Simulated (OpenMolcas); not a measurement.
**Er²⁺ among point charges: CASSCF levels and susceptibility**

Aim: the splitting of the states of Er²⁺ in the field of 6 point charges, its lowest levels with spin-orbit coupling and its magnetic susceptibility.

Program: OpenMolcas 26.06. Level of theory: state-averaged CASSCF, spin-orbit coupling by RASSI with atomic mean-field integrals. These are calculated values, not measurements, unless marked.

**1. Starting point**

```
Species                           : Er²⁺ (erbium, Z = 68, 66 electrons)
Basis                             : ANO-RCC-VDZP [7s6p4d2f1g], 68 functions
Scalar Hamiltonian                : DKH2, point nucleus
Inactive shells                   : 1s 2s 2p 3s 3p 3d 4s 4p 4d 5s 5p
Active space                      : 12 electrons in 7 orbitals (4f)
Some configurations of this space : 4f12
Orbitals                          : optimised for the highest spin of each parity, averaged over all roots
```

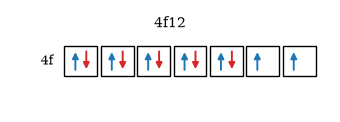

Outer shells as boxes.

The ion sits among 6 point charges of -0.25 e arranged as a trigonal prism (D3h), 2.5 Å from the ion, with a polar angle of 42.7° against the regular 49.1°.

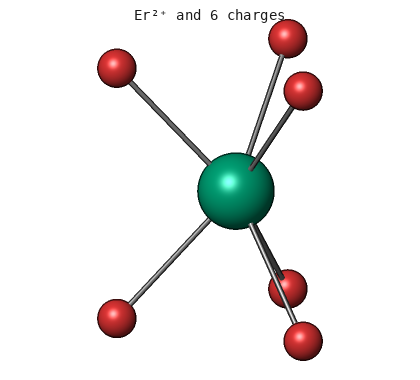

The ion and the point charges (red).

The work runs as a chain of OpenMolcas steps in one folder; each step below is one input file. Labels, J, g values, rates, χT and fits are worked out afterwards by a script from the matrices that RASSI stores.

**2. GATEWAY and SEWARD: basis and integrals**

Contents of a.inp:

```
&GATEWAY
Coord
1

Er 0.0 0.0 0.0
Basis=ANO-RCC-VDZP
Group=NoSym
NoMove
AngMom=0.0 0.0 0.0
AMFI
XField
6 Angstrom 0
1.695944 0.000000 1.836783 -0.250000
-0.847972 1.468731 1.836783 -0.250000
-0.847972 -1.468731 1.836783 -0.250000
1.695944 0.000000 -1.836783 -0.250000
-0.847972 1.468731 -1.836783 -0.250000
-0.847972 -1.468731 -1.836783 -0.250000
&SEWARD
```

On the command line:

```bash
> OMP_NUM_THREADS=1 MOLCAS_MEM=2252 MOLCAS_PROJECT=a pymolcas a.inp > a.log
```

What it wrote:

```text
Basis set label: ER.ANO-RCC...7S6P4D2F1G.

      Electronic valence basis set:
      ------------------
      Associated Effective Charge  68.000000 au
      Associated Actual Charge     68.000000 au
      Nuclear Model: Point charge

      Shell  nPrim  nBasis  Cartesian Spherical Contaminant
         s      25       7        X
         p      22       6        X
         d      15       4                 X
         f      11       2                 X
         g       4       1                 X
                  Relativistic Douglas-Kroll-Hess integrals:
                    - DKH order of Hamiltonian: 2
                    - DKH order of Properties : 0
                  Atomic mean-field integrals
```

**3. CASSCF: triplets, 21 roots**

Contents of a.inp:

```
&RASSCF
FileOrb=start.orb
Symmetry=1
Spin=3
nActEl=12 0 0
Inactive=27
Ras2=7
CIRoot=21 21 1
SDav=21
CIMx=300
Iter=120 100
PrWF=0.3
OrbListing=Nothing
MaxOrb=0
>>> COPY $Project.JobIph JOB001
```

On the command line:

```bash
> OMP_NUM_THREADS=1 MOLCAS_MEM=2252 MOLCAS_PROJECT=a pymolcas a.inp > a.log
```

start.orb holds the contracted functions of the basis, ordered by shell, or the orbitals of the step before.

What it wrote (excerpt; [...] marks lines left out):

```text
[...]
      Number of active orbitals                  7
[...]
      Spin quantum number                      1.0
[...]
      Active orbitals                            7
[...]
      Number of CSFs                            21
      Number of root(s) required                21
[...]
      Convergence after 12 iterations
[...]
      Natural orbitals and occupation numbers for root  1
      sym 1:   1.979546   1.632490   1.387963   2.000000   1.387963   1.632490   1.979546
      Natural orbitals and occupation numbers for root  2
      sym 1:   2.000000   1.624453   1.624453   1.977491   1.398055   1.398055   1.977491
      Natural orbitals and occupation numbers for root  3
      sym 1:   1.977666   1.624005   1.398329   1.977666   1.624005   1.398329   2.000000
::    RASSCF root number  1 Total energy: -13074.26221397
::    RASSCF root number  2 Total energy: -13074.26211460
::    RASSCF root number  3 Total energy: -13074.26211460
[...]
::    RASSCF root number 18 Total energy: -13074.22740940
::    RASSCF root number 19 Total energy: -13074.10483672
::    RASSCF root number 20 Total energy: -13074.10483672
::    RASSCF root number 21 Total energy: -13074.10298213
```

**4. Reference wave functions, singlets, 28 roots**

Contents of a.inp:

```
&RASSCF
FileOrb=start.orb
Symmetry=1
Spin=1
nActEl=12 0 0
Inactive=27
Ras2=7
CIRoot=28 28 1
SDav=28
CIMx=300
Iter=120 100
PrWF=0.3
OrbListing=Nothing
MaxOrb=0
CIOnly
>>> COPY $Project.JobIph JOB002
```

What it wrote (excerpt; [...] marks lines left out):

```text
[...]
      Number of active orbitals                  7
[...]
      Spin quantum number                      0.0
[...]
      Active orbitals                            7
[...]
      Number of CSFs                            28
      Number of root(s) required                28
[...]
      Natural orbitals and occupation numbers for root  1
      sym 1:   1.889322   1.364716   1.986264   1.519425   1.986264   1.364716   1.889293
      Natural orbitals and occupation numbers for root  2
      sym 1:   2.000000   1.599538   1.471884   1.928578   1.599538   1.471884   1.928578
      Natural orbitals and occupation numbers for root  3
      sym 1:   1.599561   1.471867   2.000000   1.928572   1.599561   1.471867   1.928572
::    RASSCF root number  1 Total energy: -13074.22354068
::    RASSCF root number  2 Total energy: -13074.22349042
::    RASSCF root number  3 Total energy: -13074.22349042
[...]
::    RASSCF root number 25 Total energy: -13074.11673033
::    RASSCF root number 26 Total energy: -13074.11557668
::    RASSCF root number 27 Total energy: -13074.11557668
::    RASSCF root number 28 Total energy: -13073.91207444
```

CIOnly: the orbitals of an earlier block are kept, and only the CI is solved.

**5. State interaction with spin-orbit coupling**

Contents of a.inp:

```
&RASSI
NrOfJobIphs=2 21 27
1 2 3 4 5 6 7 8 9 10 11 12 13 14 15 16 17 18 19 20 21
1 2 3 4 5 6 7 8 9 10 11 12 13 14 15 16 17 18 19 20 21 22 23 24 25 26 27
IphNames
JOB001
JOB002
EJob
SpinOrbit
DIPRint=1.0
SOCoupling=1000.0
Subsets=2
Property=9
'ANGMOM' 1 'ANGMOM' 2 'ANGMOM' 3 'MLTPL  1' 1 'MLTPL  1' 2 'MLTPL  1' 3
'AMFI' 1 'AMFI' 2 'AMFI' 3
SOProperty=3
'ANGMOM' 1 'ANGMOM' 2 'ANGMOM' 3
```

What it wrote (excerpt; [...] marks lines left out):

```text
SPIN-FREE ENERGIES:
  (Shifted by EMIN (a.u.) =     -13074.2622139660)
 SF State       Relative EMIN(au)   Rel lowest level(eV)    D:o, cm**(-1)      L_eff
     1             0.0000000000        0.0000000000              0.0000         5.0
     2             0.0000993694        0.0027039795             21.8091         5.0
     3             0.0000993694        0.0027039795             21.8091         5.0
     4             0.0003780504        0.0102872753             82.9725         5.0
     5             0.0003780504        0.0102872753             82.9725         5.0
     6             0.0007857928        0.0213825125            172.4616         5.0
     7             0.0007902673        0.0215042683            173.4436         5.0
     8             0.0012816633        0.0348758352            281.2926         5.0
     9             0.0012816633        0.0348758352            281.2926         5.0
    10             0.0018373339        0.0499964025            403.2482         5.0
[...]
Eigenvalues of complex Hamiltonian:
   -----------------------------------
  (Shifted by EMIN (a.u.) =     -13074.2622139660)
 SO State       Relative EMIN(au)   Rel lowest level(eV)    D:o, cm**(-1)     J-value
     1            -0.0268837174        0.0000000000              0.0000         6.0
     2            -0.0268181362        0.0017845563             14.3934         5.9
     3            -0.0268181363        0.0017845539             14.3934         5.9
     4            -0.0266284604        0.0069458985             56.0224         5.7
     5            -0.0266284604        0.0069458986             56.0225         5.7
     6            -0.0263354856        0.0149181477            120.3230         5.3
     7            -0.0263324077        0.0150019029            120.9985         5.3
     8            -0.0259601731        0.0251309209            202.6945         4.6
     9            -0.0259601731        0.0251309209            202.6945         4.6
    10            -0.0255296828        0.0368451578            297.1762         3.7
    11            -0.0255296828        0.0368451578            297.1762         3.7
[...]
```

Time for these steps: 15 s (1 thread of Intel Xeon Platinum 8488C (Sapphire Rapids), shared host).

States without spin-orbit coupling:

| state | degeneracy | E (cm-1) | free-ion L (%) |
| --- | --- | --- | --- |
| 3A2 | 1 | 0 | H (100) |
| 3E | 2 | 22 | H (100) |
| 3E | 2 | 83 | H (100) |
| 3A2 | 1 | 172 | H (100) |
| 3A1 | 1 | 173 | H (100) |
| 3E | 2 | 281 | H (100) |
| 3E | 2 | 403 | H (100) |
| 3A2 | 1 | 7475 | F (100) |
| 3A1 | 1 | 7475 | F (100) |
| 3E | 2 | 7575 | F (100) |
| 3E | 2 | 7626 | F (100) |
| 3A2 | 1 | 7639 | F (100) |
| 1A1 | 1 | 8488 | G (100) |
| 1E | 2 | 8499 | G (100) |
| 1E | 2 | 8530 | G (100) |
| 1E | 2 | 8547 | G (100) |
| 1A2 | 1 | 8565 | G (100) |
| 1A1 | 1 | 8566 | G (100) |
| 1E | 2 | 26030 | D (100) |
| 1E | 2 | 26262 | D (100) |
| 1A1 | 1 | 26372 | D (100) |
| 1A1 | 1 | 31441 | I (100) |
| 1E | 2 | 31458 | I (100) |
| 1E | 2 | 31510 | I (100) |

With spin-orbit coupling:

| E (cm-1) | Degeneracy | Label | 2S+1 | J | abs mJ (%) | g |
| --- | --- | --- | --- | --- | --- | --- |
| 0.0 | 1 | A1 | 3 | 6.00 | 0 (100) |  |
| 14.4 | 2 | E | 3 | 6.00 | 1 (100) | 0.00 0.00 2.34 |
| 56.0 | 2 | E | 3 | 6.00 | 2 (100) | 0.00 0.00 4.68 |
| 120.3 | 1 | A1 | 3 | 6.00 | 3 (100) |  |
| 121.0 | 1 | A2 | 3 | 6.00 | 3 (100) |  |
| 202.7 | 2 | E | 3 | 6.00 | 4 (100) | 0.00 0.00 9.34 |
| 297.2 | 2 | E | 3 | 6.00 | 5 (100) | 0.00 0.00 11.67 |
| 401.8 | 2 |  | 3 | 6.00 | 6 (100) | 0.00 0.00 13.99 |
| 6425 | 2 | E | 3 | 4.01 | 4 (100) | 0.00 0.00 8.88 |
| 6450 | 1 | A1 | 3 | 4.00 | 0 (100) |  |
| 6453 | 2 | E | 3 | 4.00 | 1 (100) | 0.00 0.00 2.23 |
| 6461 | 2 | E | 3 | 4.00 | 2 (100) | 0.00 0.00 4.44 |
| 6463 | 1 | A2 | 3 | 4.01 | 3 (100) |  |
| 6463 | 1 | A1 | 3 | 4.01 | 3 (100) |  |
| 7061 | 1 | A2 | 3 | 5.00 | 0 (100) |  |
| 7080 | 2 | E | 3 | 5.00 | 1 (100) | 0.00 0.00 2.03 |
| 7132 | 2 | E | 3 | 5.00 | 2 (100) | 0.00 0.00 4.08 |
| 7213 | 1 | A2 | 3 | 5.00 | 3 (100) |  |
| 7213 | 1 | A1 | 3 | 5.00 | 3 (100) |  |
| 7314 | 2 | E | 3 | 5.00 | 4 (100) | 0.00 0.00 8.22 |
| 7425 | 2 | E | 3 | 5.00 | 5 (100) | 0.00 0.00 10.32 |
| 11618 | 1 | A1 | 3 | 4.00 | 0 (100) |  |
| 11634 | 2 | E | 3 | 4.00 | 1 (100) | 0.00 0.00 1.92 |
| 11674 | 2 | E | 3 | 4.00 | 2 (100) | 0.00 0.00 3.85 |

The table of states holds 24 of 30 computed; the rest, higher up, is left out. Labels of spin-orbit levels are those of the rotation subgroup (D3 for D3h). Principal g values are given for doublets only; a zero marks a field direction without first-order Zeeman splitting.

Powder χT (cm³ K/mol): 1.38 at 2 K, 3.31 at 5 K, 5.08 at 10 K, 6.09 at 20 K, 6.74 at 50 K, 6.97 at 100 K, 7.05 at 150 K, 7.08 at 200 K, 7.10 at 250 K, 7.12 at 300 K.

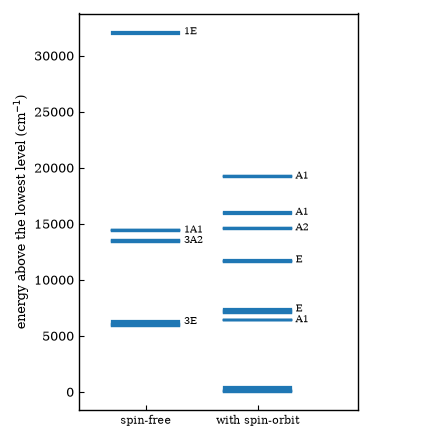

The states in the field without (left) and with (right) spin-orbit coupling.

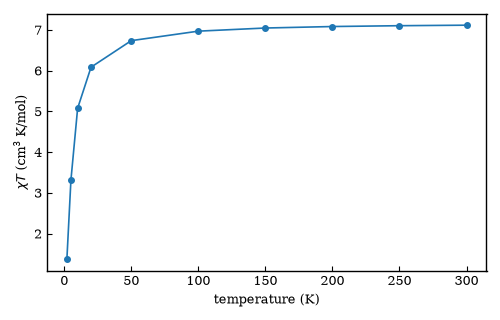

χT against temperature.

Stevens parameters of the J = 6 multiplet, 402 cm⁻¹ wide (cm⁻¹): B20 = 3.718e+00, B40 = -2.091e-03, B60 = 4.655e-06, B66 = -1.127e-05.

Orbitals of the lowest block (energies include the constant potential of the surroundings):

| shell | space | energy (hartree) | mean occupation | ⟨r²⟩ (bohr²) |
| --- | --- | --- | --- | --- |
| 1s | inactive | -2120.1147 | 2.000 | 0.000535 |
| 2s | inactive | -361.2206 | 2.000 | 0.00874 |
| 2p | inactive | -320.2721 | 6.000 | 0.00712 |
| 3s | inactive | -83.0874 | 2.000 | 0.0577 |
| 3p | inactive | -70.3042 | 6.000 | 0.0580 |
| 3d | inactive | -53.8446 | 10.000 | 0.0487 |
| 4s | inactive | -17.5017 | 2.000 | 0.293 |
| 4p | inactive | -13.1872 | 6.000 | 0.330 |
| 4d | inactive | -7.2044 | 10.000 | 0.399 |
| 4f | RAS2 |  | 12.000 | 0.813 |
| 5s | inactive | -2.4996 | 2.000 | 1.85 |
| 5p | inactive | -1.3972 | 6.000 | 2.58 |

**6. What came out**

```
                                            quantity                            value
                                              method                           CASSCF
                              spin-free ground state  3A2, 1-fold in its orbital part
first state of the same spin within the active space                  3E at 21.8 cm⁻¹
                                        lowest level                        1-fold A1
                                          next level                        14.4 cm⁻¹
                                         χT at 300 K                   7.12 cm³ K/mol
                           effective moment at 300 K                          7.54 μB
```

The spin-free ground state (3A2) comes to 100 % from free-ion H terms and keeps the highest spin of the shell. The singlets rest on orbitals optimised for another spin in at least one step, which raises them against the optimised states. Not all states of the active space went into the spin-orbit step. Point charges carry no covalency, so the field is a model and not that of real ligands.
